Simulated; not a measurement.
**Hf3BN4: single-point calculation (part 1 of 2)**

The run: single-point calculation of Hf3BN4 (slab, 8 atoms in the cell). Method and program: DFT PBEsol, scalar-relativistic, plane waves, PAW, no spin polarisation.

The structure derives from an entry of the Crystallography Open Database. It belongs to a series of runs on one base structure; here: B lifted by +3.00 A from its best place. Figures and captions count atoms from 1; the log counts them from 0 in places.

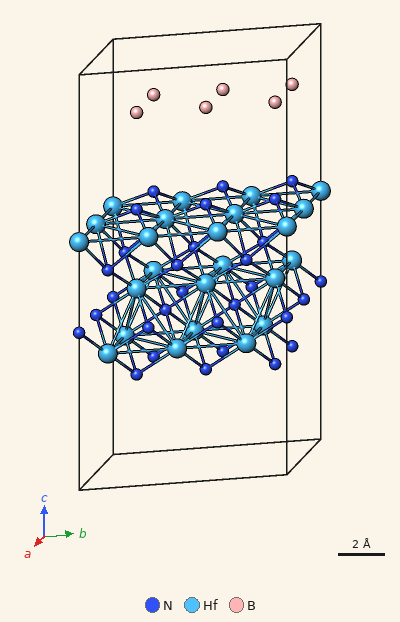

*The structure as given in the input (ball-and-stick view of the 2 × 3 repeat of the cell, with the vacuum cut short, seen slightly off an axis). An atom can appear more than once, as a periodic image.*

The input
```yaml
crystal:
  lattice:
    - [3.1830776023, 0.0, 0.0]
    - [-1.5915388012, 2.7566260658, 0.0]
    - [0.0, 0.0, 26.7969159374]
  atoms:
    - { symbol: "N", position: [0.3333333333, 0.6666666667, 0.3172006816] }
    - { symbol: Hf, position: [0.6666666667, 0.3333333333, 0.3656945453] }
    - { symbol: "N", position: [0.0, 0.0, 0.414188409] }
    - { symbol: Hf, position: [0.3333333333, 0.6666666667, 0.4632402669] }
    - { symbol: "N", position: [0.6666666667, 0.3333333333, 0.5076141085] }
    - { symbol: Hf, position: [0.0, 0.0, 0.5685910099] }
    - { symbol: "N", position: [0.3333333333, 0.6666666667, 0.5980476649] }
    - { symbol: B, position: [0.3333333333, 0.6666666667, 0.762922045] }
basis:
  ecutwfc: 420
kpoints:
  mp_grid: { grid: [9, 9, 1] }
hamiltonian:
  xc: pbesol
scf:
  occupations: { method: gaussian, width: 0.1 }
output:
  forces: true
  stress: true
  eigenvalues: true
  write_density: true
  write_potential: true
  elf: true
  volumetric_format: npy
efield:
  axis: 3
  dipole_correction: true
  ramp_width: 0.04
```

Launch command:
```bash
dft run input.yaml --threads 2 --pin off --max-ram 5120MiB --backend cpu --events-out ev --progress --plain --runs-dir out
```

The program's output
```
Engine: dft, x86_64-unknown-linux-gnu
Pseudopotentials: kind: paw
Pseudopotential: N, paw, valence charge 5, recommended cutoff 420 eV (normal), N.paw
Pseudopotential: Hf, paw, valence charge 26, recommended cutoff 420 eV (normal), Hf.paw
Pseudopotential: B, paw, valence charge 3, recommended cutoff 420 eV (normal), B.paw
Functional definition: PBEsol
  exchange = pbesol_x
  correlation = pbesol_c
Crystal: 8 atoms, lattice volume = 235.131 Å³
Basis set: ecut = 420 eV, 4613 PW (Γ), exchange–correlation on 48×48×360 points (8 copies of the dense FFT grid, shifted against one another)
Bands: 61, of which v1, the nominal top of the filled ones, is band 51 counted from 1 (50 counted from 0)
Symmetry: 6 space group operations
Space group: P3m1 (ITA 156), of the structure as read, at distance tolerance 6.2e-5 Å
k-points: 12 of 81 (time reversal used)
Non-local potential: N, projectors of the file, l = 0: 2, l = 1: 2, l = 2: 1
Non-local potential: Hf, projectors of the file, l = 0: 3, l = 1: 2, l = 2: 2, l = 3: 3
Non-local potential: B, projectors of the file, l = 0: 2, l = 1: 2, l = 2: 1
PAW form: soft (Blöchl's): semilocal exchange-correlation on the pseudo side does not see the compensation charge
PAW frozen core: N, regenerated for the run's functional, and the local potential with it (the file was generated under x = pbe(κ = 0.804, μ = 0.2195149727645171), c = pbe(β = 0.06672455060314922))
PAW frozen core: Hf, regenerated for the run's functional, and the local potential with it (the file was generated under x = pbe(κ = 0.804, μ = 0.2195149727645171), c = pbe(β = 0.06672455060314922))
PAW frozen core: B, regenerated for the run's functional, and the local potential with it (the file was generated under x = pbe(κ = 0.804, μ = 0.2195149727645171), c = pbe(β = 0.06672455060314922))
PAW one-centre angular grid: N, 110 points (default); XC on 64 Gauss nodes
PAW one-centre angular grid: Hf, 590 points (default); XC on 64 Gauss nodes
PAW one-centre angular grid: B, 110 points (default); XC on 64 Gauss nodes
Initial density: superposition of atomic densities (neutral atoms: chi_scale 0, normalization atom), corrected by the library's trained network
Initial wavefunctions: pseudopotential atomic-orbital guess
Functional: x = pbesol(κ = 0.804, μ = 0.12345679012345678), c = pbesol(β = 0.046)
SCF iter   1: F=—  HF=-48465.039797 eV  |F-HF|=—  |Δ(HF+E_count)|=         —  Δρ=2.09e-2  dr2=3.54e1  ethr=1.77e-3  p=0.089 e·Å  D=6.83e-2 V/Å  ΔV_dip=-1.83 eV  dr2_dipole=2.91e1  V_vac-E_F(+/−)=5.67/7.50 eV  ⟨swp⟩=7.2  Hψ=3022  notcnv=0  defer=4
efield: sawtooth ramp at fractional position 0.0201 (placed from the atoms, in the widest stretch of the axis that holds none; the zero of the levels goes with the place), width 0.0400; the density the first Hamiltonian is built on has a dipole p = 0.089 e·Å; the dipole correction subtracts the counter field D = 6.83e-2 V/Å, which shifts the + side's vacuum level by -1.83 eV against the − side's; the planar-averaged density in the ramp window peaks in size at 9.8e-5 e/Å³
preconditioner: auto → LDOS  [insulator: Δε(μ)=0.104 eV  Ē_g=16.394 eV  σ=0.100 eV  W_gap=0.53  n_scr=50 (ndim 8)  ℏωp=23.6 eV  f_vac=0.532  D(μ)=2.36/eV (n_scr^D=10)  ε∞_Penn≈3.1  β→1.0]
SCF iter   2: F=—  HF=-48464.541142 eV  |F-HF|=—  |Δ(HF+E_count)|=   4.99e-1  Δρ=2.65e-2  dr2=2.14e1  ethr=1.77e-3  p=0.213 e·Å  D=1.64e-1 V/Å  ΔV_dip=-4.39 eV  dr2_dipole=1.67e1  V_vac-E_F(+/−)=3.92/8.31 eV  ⟨swp⟩=3.1  Hψ=1132  notcnv=0  defer=52
SCF iter   3: F=—  HF=-48464.246117 eV  |F-HF|=—  |Δ(HF+E_count)|=   2.95e-1  Δρ=6.58e-3  dr2=2.40e-1  ethr=1.77e-3  p=0.172 e·Å  D=1.32e-1 V/Å  ΔV_dip=-3.55 eV  dr2_dipole=5.24e-3  V_vac-E_F(+/−)=4.67/8.21 eV  ⟨swp⟩=2.0  Hψ=912  notcnv=0  defer=49
SCF iter   4: F=—  HF=-48464.237548 eV  |F-HF|=—  |Δ(HF+E_count)|=   8.57e-3  Δρ=2.79e-3  dr2=5.62e-2  ethr=2.38e-4  p=0.171 e·Å  D=1.31e-1 V/Å  ΔV_dip=-3.52 eV  dr2_dipole=1.99e-2  V_vac-E_F(+/−)=4.62/8.14 eV  ⟨swp⟩=2.0  Hψ=1208  notcnv=0  defer=49
SCF iter   5: F=—  HF=-48464.234964 eV  |F-HF|=—  |Δ(HF+E_count)|=   2.58e-3  Δρ=1.38e-3  dr2=2.06e-2  ethr=5.56e-5  p=0.171 e·Å  D=1.31e-1 V/Å  ΔV_dip=-3.52 eV  dr2_dipole=5.68e-3  V_vac-E_F(+/−)=4.60/8.13 eV  ⟨swp⟩=2.0  Hψ=1027  notcnv=0  defer=49
SCF iter   6: F=—  HF=-48464.234542 eV  |F-HF|=—  |Δ(HF+E_count)|=   4.23e-4  Δρ=6.82e-4  dr2=5.32e-3  ethr=2.04e-5  p=0.171 e·Å  D=1.32e-1 V/Å  ΔV_dip=-3.53 eV  dr2_dipole=1.23e-3  V_vac-E_F(+/−)=4.59/8.12 eV  ⟨swp⟩=2.0  Hψ=838  notcnv=0  defer=49
SCF iter   7: F=—  HF=-48464.234309 eV  |F-HF|=—  |Δ(HF+E_count)|=   2.33e-4  Δρ=3.51e-4  dr2=1.71e-3  ethr=5.26e-6  p=0.172 e·Å  D=1.32e-1 V/Å  ΔV_dip=-3.54 eV  dr2_dipole=7.25e-4  V_vac-E_F(+/−)=4.58/8.12 eV  ⟨swp⟩=2.1  Hψ=981  notcnv=0  defer=49
SCF iter   8: F=—  HF=-48464.234286 eV  |F-HF|=—  |Δ(HF+E_count)|=   2.33e-5  Δρ=1.25e-4  dr2=2.14e-4  ethr=1.69e-6  p=0.172 e·Å  D=1.32e-1 V/Å  ΔV_dip=-3.55 eV  dr2_dipole=6.91e-5  V_vac-E_F(+/−)=4.57/8.12 eV  ⟨swp⟩=1.9  Hψ=837  notcnv=0  defer=49
SCF iter   9: F=—  HF=-48464.234284 eV  |F-HF|=—  |Δ(HF+E_count)|=   1.32e-6  Δρ=3.90e-5  dr2=7.24e-6  ethr=2.12e-7  p=0.172 e·Å  D=1.33e-1 V/Å  ΔV_dip=-3.56 eV  dr2_dipole=5.76e-7  V_vac-E_F(+/−)=4.56/8.12 eV  ⟨swp⟩=1.9  Hψ=878  notcnv=0  defer=49
SCF iter  10: F=—  HF=-48464.234117 eV  |F-HF|=—  |Δ(HF+E_count)|=   1.67e-4  Δρ=3.04e-5  dr2=3.67e-6  ethr=7.17e-9  p=0.173 e·Å  D=1.33e-1 V/Å  ΔV_dip=-3.57 eV  dr2_dipole=1.74e-6  V_vac-E_F(+/−)=4.55/8.12 eV  ⟨swp⟩=2.8  Hψ=1355  notcnv=0  defer=49
SCF iter  11: F=—  HF=-48464.234116 eV  |F-HF|=—  |Δ(HF+E_count)|=   5.97e-7  Δρ=1.34e-5  dr2=8.39e-7  ethr=3.63e-9  p=0.173 e·Å  D=1.33e-1 V/Å  ΔV_dip=-3.57 eV  dr2_dipole=1.02e-7  V_vac-E_F(+/−)=4.55/8.12 eV  ⟨swp⟩=2.6  Hψ=1332  notcnv=0  defer=49
SCF iter  12: F=—  HF=-48464.234116 eV  |F-HF|=—  |Δ(HF+E_count)|=   2.24e-7  Δρ=6.78e-6  dr2=3.58e-7  ethr=8.31e-10  p=0.173 e·Å  D=1.33e-1 V/Å  ΔV_dip=-3.57 eV  dr2_dipole=3.18e-8  V_vac-E_F(+/−)=4.55/8.12 eV  ⟨swp⟩=2.9  Hψ=1478  notcnv=0  defer=49
SCF iter  13: F=-48464.234116 eV  HF=-48464.234116 eV  |F-HF|=3.00e-9  |Δ(HF+E_count)|=   7.10e-9  Δρ=3.25e-6  dr2=4.81e-8  ethr=9.90e-11  p=0.173 e·Å  D=1.33e-1 V/Å  ΔV_dip=-3.57 eV  dr2_dipole=1.08e-8  V_vac-E_F(+/−)=4.55/8.12 eV  ⟨swp⟩=19.8  Hψ=7857  notcnv=0
SCF 1 converged in 13 iterations: F = -48464.234116 eV  dr2 = 4.81e-8
  greatest PAW one-centre occupation: 0.998 electrons in one spin orbital (limit 2), on the Hf atom at site 5 (counted from 0), in its partial waves of l = 3
```

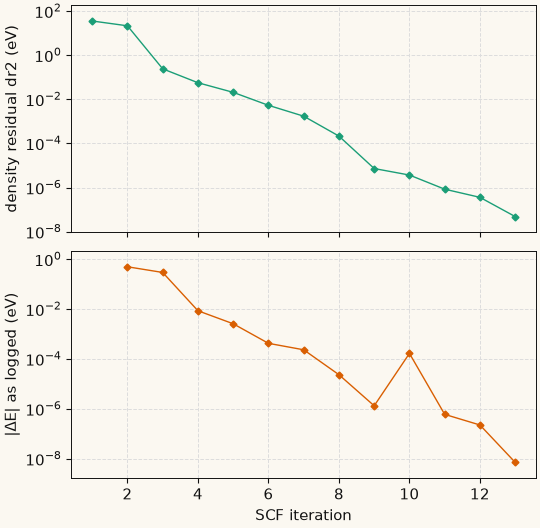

*Convergence of the self-consistent field: density residual dr2 and size of the energy change against the SCF iteration.*

The residual falls at every step.

```
WARN: The output density's exchange-correlation potential varies sharply where the density is thin. Do not read a vacuum level from v_tot or v_xc, or from such a field of the output density. On a cell that repeats whose density bears no net charge and no dipole along the vacuum's axis use v_es (v_loc + v_h of the components); under efield.dipole_correction with no amplitude use v_es + v_field, which holds any external_charges[].barrier, or the levels of the report's work_function block, which leave it out; under a non-zero efield.amplitude the vacuum is tilted and has no level; on a cell that repeats and bears such a dipole with no correction it is tilted too, and efield.dipole_correction with no amplitude gives each side of its ramp a level where efield: is served; in a cell that repeats whose density bears a net charge (total_charge, or a fill off its count) it is curved and has none; of a slab under crystal.periodic whose density bears no net charge use v_es, which has a level on each side, short of where the two are joined; of another it falls or rises all the way out and has none; of a slab beside external_charges read slab_vacuum_level instead, which it has where they leave it neutral. The grid or the basis barely resolves most such structure, and the values can differ between equally converged runs; as a rule a tighter scf.convergence.dr2_threshold does not remove it. Where the density itself ripples (under the LDA too) a higher basis.ecutwfc lessens it. The files hold the spikes' plane waves up to the density's cutoff. Files: v_tot_of_output_density and the like, and their columns of v_z.tsv (output.write_potential); v_xc_of_output_density and the like, and their columns of v_comp_z.tsv (output.write_potential_components). Measured: with its Gaussian average of σ = 0.25 Å subtracted twice, the exchange-correlation potential is over 0.1 eV at 10 of the grid points where the equally averaged density (valence and model cores) is under 1e-3 e/Å³, and 0.278 eV at the most among them, at an averaged density of 2.3e-7 e/Å³. The input density's (outcome.potential() and, of a run that writes arrays, v_tot and v_xc) is over 0.1 eV, so measured, at 135 points of its own thin density, 0.204 eV at the most. See output.write_potential in the manual, Limitations
SCF converged after 13 iterations
Free energy (F): -48464.234116 eV
Harris-Foulkes:  -48464.234116 eV  (|F-HF|=3.00e-9)
Internal energy: -48464.216755 eV  (E = F + TS)
E sigma→0 (E₀):  -48464.225436 eV
Entropy (-TS):   -0.017361 eV (-2.170 meV/atom)
Fermi energy:    3.320616 eV
Dipole field:    D = 0.133134 V/Å  (p = 0.172996 e·Å, saw-weighted, corrected)
Work function:   Φ+ = 4.5485 eV   Φ− = 8.1161 eV
Levels:          The Fermi level and band energies are counted from a zero that moves with the ramp; work functions are not
--- Per-component energies (eV) ---
  E_band       = -1277.102992
  E_kinetic    = 1820.250717
  E_local      = -221550.103619  (includes V_loc(G=0)·N_el)
  E_nonlocal   = -3512.051869
  E_hartree    = 109447.986383
  E_xc         = -1157.606822
  E_vxc        = -1132.769369  (∫ρ·V_xc dr)
  E_paw        = -20987.559064  (= ΣΔE_a)
  E_vpaw       = 4177.505358  (= ΣTr[D̂ρ^β])
  E_aug_tail   = 0.000359  (compensation charges beyond the density's cutoff)
  E_efield     = 0.011516  (sawtooth field / dipole correction)
  E_vefield    = 24.056005  (∫n·V_field dr)
  E_ewald      = 87470.975262
  E_core_change = 3.880381  (= ΣΔE_core)
  E_smearing   = -0.017361  (= −TS)
  E_closure    = -0.000000  (closes the sum)
  Σ components = -48464.234116   (vs F -48464.234116, Δ=0.00e0)
```

Timing: the PBEsol single point behind this (8 atoms in its input) needed 7 s of wall time on 2 threads of Intel Xeon 6975P-C (Granite Rapids), with a peak memory of 0.62 GiB. The host was shared, and the program was a development build.
